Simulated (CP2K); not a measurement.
# HF/3-21G run of COF2 (carbonyl fluoride)

Aim: the vertical singlet–triplet gap of COF2 (carbonyl fluoride) at HF/3-21G, from 2 runs. 

Program for the calculation: CP2K 2026.2.

3 further runs of the same task are left out: 3 set aside as unsound or not needed.

**Measured values to compare with.**

NIST CCCBDB quotes, for the gas: dipole moment 0.95 D.

How close the calculation comes is told below.

## Step 1: The structure to begin with

COF2: 4 atoms, total charge 0, spin state singlet. As SMILES, `O=C(F)F`. Geometry: relaxed at PBE0-D4/def2-TZVP.

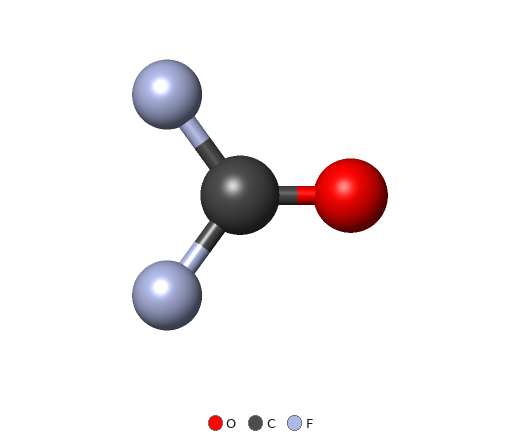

Viewed from a chosen angle; oxygen red, carbon dark grey, fluorine light blue.

## Step 2: A single-point energy at HF/3-21G

Contents of molecule.xyz:

```xyz
4

O     -1.242660    -0.157400     0.153910
C     -0.091830    -0.011630     0.011370
F      0.845490    -0.826670     0.424670
F      0.488990     0.995700    -0.589960
```

Contents of mol.inp:

```
&FORCE_EVAL
  METHOD QUICKSTEP
  &DFT
    BASIS_SET_FILE_NAME ./3_21g.basis
    POTENTIAL_FILE_NAME POTENTIAL
    CHARGE 0
    MULTIPLICITY 1
    &QS
      METHOD GAPW
      EPS_DEFAULT 1.0E-10
    &END QS
    &MGRID
      CUTOFF 280
      REL_CUTOFF 50
      NGRIDS 4
    &END MGRID
    &POISSON
      PERIODIC NONE
      POISSON_SOLVER WAVELET
    &END POISSON
    &SCF
      SCF_GUESS ATOMIC
      EPS_SCF 1.0E-07
      MAX_SCF 80
      ADDED_MOS 5
      &DIAGONALIZATION
        ALGORITHM STANDARD
      &END DIAGONALIZATION
      &MIXING
        METHOD DIRECT_P_MIXING
        ALPHA 0.4
      &END MIXING
    &END SCF
    &XC
      &XC_FUNCTIONAL NONE
      &END XC_FUNCTIONAL
      &HF
        FRACTION 1
        &SCREENING
          EPS_SCHWARZ 1.0E-10
          SCREEN_ON_INITIAL_P F
        &END SCREENING
        &INTERACTION_POTENTIAL
          POTENTIAL_TYPE COULOMB
        &END INTERACTION_POTENTIAL
        &MEMORY
          MAX_MEMORY 1050
        &END MEMORY
      &END HF
    &END XC
    &PRINT
      &MOMENTS
        PERIODIC F
        REFERENCE COM
        MAX_MOMENT 1
      &END MOMENTS
      &MO ON
        ENERGIES T
        OCCUPATION_NUMBERS T
        NDIGITS 6
        &EACH
          QS_SCF 0
        &END EACH
        ADD_LAST NUMERIC
      &END MO
      &LOWDIN ON
      &END LOWDIN
      &HIRSHFELD OFF
      &END HIRSHFELD
    &END PRINT
  &END DFT
  &SUBSYS
    &CELL
      ABC [angstrom] 12.1 12.1 12.1
      PERIODIC NONE
    &END CELL
    &TOPOLOGY
      COORD_FILE_NAME molecule.xyz
      COORD_FILE_FORMAT XYZ
      &CENTER_COORDINATES
      &END CENTER_COORDINATES
    &END TOPOLOGY
    &KIND O
      BASIS_SET 3-21G
      POTENTIAL ALL
      LEBEDEV_GRID 194
      RADIAL_GRID 100
    &END KIND
    &KIND C
      BASIS_SET 3-21G
      POTENTIAL ALL
      LEBEDEV_GRID 194
      RADIAL_GRID 100
    &END KIND
    &KIND F
      BASIS_SET 3-21G
      POTENTIAL ALL
      LEBEDEV_GRID 194
      RADIAL_GRID 100
    &END KIND
  &END SUBSYS
&END FORCE_EVAL

&GLOBAL
  PROJECT_NAME mol
  RUN_TYPE ENERGY
  PRINT_LEVEL MEDIUM
&END GLOBAL
```

On the command line:

```
$ OMP_NUM_THREADS=1 cp2k.psmp -i mol.inp -o mol.out
```

Standard output:

```text
CP2K| version string:                                       CP2K version 2026.2
[...]
 GLOBAL| Method name                                                        CP2K
[...]
 GLOBAL| Run type                                                         ENERGY
[...]
 DFT| Spin restricted Kohn-Sham (RKS) calculation                            RKS
 DFT| Multiplicity                                                             1
[...]
 DFT| Charge                                                                   0
[...]
 QS| Method:                                                                GAPW
[...]
 QS| Density cutoff [a.u.]:                                                140.0
[...]
 QS| Relative density cutoff [a.u.]:                                        25.0
[...]
                             - Atoms:                                          4
[...]
                             - Spherical basis functions:                     36
[...]
 Number of electrons:                                                         32
[...]
     1 P_Mix/Diag. 0.40E+00    1.6     1.13953413      -310.7284494916 -3.11E+02
[...]
    19 DIIS/Diag.  0.12E-06    0.8     0.00000003      -309.9045837783 -3.41E-13
  *** SCF run converged in    19 steps ***
[...]
  Overlap energy of the core charge distribution:               0.00000536466902
  Self energy of the core charge distribution:               -311.14964621651615
  Core Hamiltonian energy:                                    -22.06699853792389
  Hartree energy:                                              49.28003325954286
  Exchange-correlation energy:                                  0.00000000000000
  Hartree-Fock Exchange energy:                               -33.48779172626737
[...]
                     Mulliken Population Analysis
 #  Atom  Element  Kind  Atomic population                           Net charge
       1     O        1          8.534194                             -0.534194
       2     C        2          4.745010                              1.254990
       3     F        3          9.360399                             -0.360399
       4     F        3          9.360398                             -0.360398
 # Total charge                             32.000000                 -0.000000
[...]
  Dipole moment [Debye]
    X=  0.9806518E+00 Y=  0.1242326E+00 Z= -0.1214738E+00  Total=      0.9959255
 ENERGY| Total FORCE_EVAL ( QS ) energy [hartree]           -309.904583778304982
[...]
```

Wall time 17 s (1 thread of Arm Neoverse V1, shared host); peak memory 0.72 GiB.

## Step 3: The triplet at the same level

Contents of calc.inp:

```
&GLOBAL
    PROJECT_NAME calc
    RUN_TYPE ENERGY
    PRINT_LEVEL MEDIUM
&END GLOBAL
&FORCE_EVAL
    METHOD QUICKSTEP
    &DFT
        BASIS_SET_FILE_NAME ./3_21g.basis
        POTENTIAL_FILE_NAME POTENTIAL
        CHARGE 0
        MULTIPLICITY 3
        UNRESTRICTED_KOHN_SHAM T
        &QS
            METHOD GAPW
            EPS_DEFAULT 1.0E-10
        &END QS
        &MGRID
            CUTOFF 280
            REL_CUTOFF 50
            NGRIDS 4
        &END MGRID
        &POISSON
            PERIODIC NONE
            POISSON_SOLVER WAVELET
        &END POISSON
        &SCF
            SCF_GUESS ATOMIC
            EPS_SCF 1.0E-06
            MAX_SCF 40
            &OT ON
                MINIMIZER DIIS
                PRECONDITIONER FULL_ALL
            &END OT
            &OUTER_SCF
                EPS_SCF 1.0E-06
                MAX_SCF 5
            &END OUTER_SCF
        &END SCF
        &XC
            &XC_FUNCTIONAL NONE
            &END XC_FUNCTIONAL
            &HF
                FRACTION 1
                &SCREENING
                    EPS_SCHWARZ 1.0E-10
                    SCREEN_ON_INITIAL_P F
                &END SCREENING
                &INTERACTION_POTENTIAL
                    POTENTIAL_TYPE COULOMB
                &END INTERACTION_POTENTIAL
                &MEMORY
                    MAX_MEMORY 1050
                &END MEMORY
            &END HF
        &END XC
        &PRINT
            &MOMENTS
                PERIODIC F
                REFERENCE COM
                MAX_MOMENT 1
            &END MOMENTS
            &MO_CUBES
                NLUMO 3
                NHOMO -1
                WRITE_CUBE F
            &END MO_CUBES
            &LOWDIN ON
            &END LOWDIN
            &HIRSHFELD OFF
            &END HIRSHFELD
        &END PRINT
    &END DFT
    &SUBSYS
        &CELL
            ABC [angstrom] 12.1 12.1 12.1
            PERIODIC NONE
        &END CELL
        &COORD
            O     -1.242660    -0.157400     0.153910
            C     -0.091830    -0.011630     0.011370
            F      0.845490    -0.826670     0.424670
            F      0.488990     0.995700    -0.589960
        &END COORD
        &TOPOLOGY
            &CENTER_COORDINATES
            &END CENTER_COORDINATES
        &END TOPOLOGY
        &KIND O
            BASIS_SET 3-21G
            POTENTIAL ALL
            LEBEDEV_GRID 194
            RADIAL_GRID 100
        &END KIND
        &KIND C
            BASIS_SET 3-21G
            POTENTIAL ALL
            LEBEDEV_GRID 194
            RADIAL_GRID 100
        &END KIND
        &KIND F
            BASIS_SET 3-21G
            POTENTIAL ALL
            LEBEDEV_GRID 194
            RADIAL_GRID 100
        &END KIND
    &END SUBSYS
&END FORCE_EVAL
```

On the command line:

```
$ OMP_NUM_THREADS=1 cp2k.psmp -i calc.inp -o calc.out
```

Standard output:

```text
CP2K| version string:                                       CP2K version 2026.2
[...]
 GLOBAL| Method name                                                        CP2K
[...]
 GLOBAL| Run type                                                         ENERGY
[...]
 DFT| Spin unrestricted (spin-polarized) Kohn-Sham calculation               UKS
 DFT| Multiplicity                                                             3
[...]
 DFT| Charge                                                                   0
[...]
 QS| Method:                                                                GAPW
[...]
 QS| Density cutoff [a.u.]:                                                140.0
[...]
 QS| Relative density cutoff [a.u.]:                                        25.0
[...]
                             - Atoms:                                          4
[...]
                             - Spherical basis functions:                     36
[...]
 Number of electrons:                                                         17
[...]
     1 OT DIIS     0.15E+00    1.7     0.31347325      -292.5030868592 -2.93E+02
[...]
    40 OT DIIS     0.15E+00    1.1     0.00000097      -309.7048029066 -1.01E-09
  *** SCF run converged in    40 steps ***
[...]
  Overlap energy of the core charge distribution:               0.00000536466902
  Self energy of the core charge distribution:               -311.14964621651615
  Core Hamiltonian energy:                                    -21.42541200009348
  Hartree energy:                                              48.91904502433034
  Exchange-correlation energy:                                  0.00000000000000
  Hartree-Fock Exchange energy:                               -33.63129470587275
[...]
                     Mulliken Population Analysis
 #  Atom  Element  Kind  Atomic population (alpha,beta) Net charge  Spin moment
       1     O        1         4.684837     3.612325    -0.297162     1.072511
       2     C        2         2.904015     2.075664     1.020321     0.828351
       3     F        3         4.705573     4.656008    -0.361581     0.049565
       4     F        3         4.705575     4.656003    -0.361578     0.049573
 # Total charge and spin       17.000000    15.000000     0.000000     2.000000
[...]
  Dipole moment [Debye]
    X= -0.9353024E+00 Y= -0.1184984E+00 Z=  0.1158427E+00  Total=      0.9498694
[...]
 HOMO - LUMO gap [eV] :   15.807695
 ENERGY| Total FORCE_EVAL ( QS ) energy [hartree]           -309.704802906576674
[...]
```

Wall time 89 s (1 thread of Arm Neoverse V1, shared host); peak memory 0.76 GiB.

## Step 4: Outcome

At HF/3-21G:

| quantity | value |
| --- | --- |
| singlet: total energy | -309.90458 Eh |
| singlet: dipole moment | 1.00 D |
| singlet: HOMO energy | -14.99 eV |
| singlet: LUMO energy | 4.32 eV |
| singlet: HOMO–LUMO gap | 19.30 eV |
| triplet: total energy | -309.70480 Eh |
| triplet: dipole moment | 0.95 D |
| triplet: HOMO energy (highest over α and β) | -8.10 eV |
| triplet: LUMO energy (lowest over α and β) | -0.20 eV |
| triplet: ⟨S²⟩ | 2.010 |
| vertical energy of the triplet above the singlet | 5.436 eV |

In words: At this shape the triplet lies 5.44 eV (525 kJ/mol) above the singlet. At HF/3-21G: The measured dipole moment is 0.95 D (NIST CCCBDB); the computed value is 0.05 D (5 %) too high.
